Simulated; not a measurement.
# Vibrational spectrum of crystalline Cs

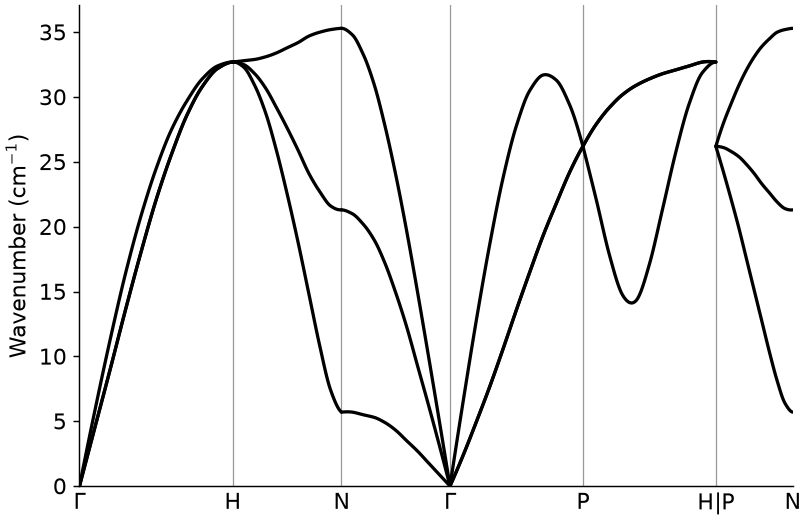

Cs in the cubic space group Im3̄m, with a = 6.159 Å. The plot shows phonons computed with PBE from force constants that density-functional perturbation theory gave on 4 × 4 × 4 wavevectors (a plane-wave cutoff of 420 eV and 12 × 12 × 12 k-points), at the computed lattice constants.

There is one atom in the primitive cell, so all three branches are acoustic. The top of the dispersion is 35.3 cm⁻¹, reached at N. Along Γ–P, for example, the two lowest branches coincide: they are the transverse acoustic pair, which reaches 26.2 cm⁻¹ at P. The slopes of the acoustic branches next to Γ give speeds of sound towards H of 0.8 km/s for the two transverse waves and 1.1 km/s for the longitudinal one.

The run (DFPT phonons, PBE, Cs, 1 atom, k-mesh 12×12×12, cutoff 420 eV, q-mesh 4×4×4) took 3.2 min on 4 threads of Arm Neoverse V1, shared host.
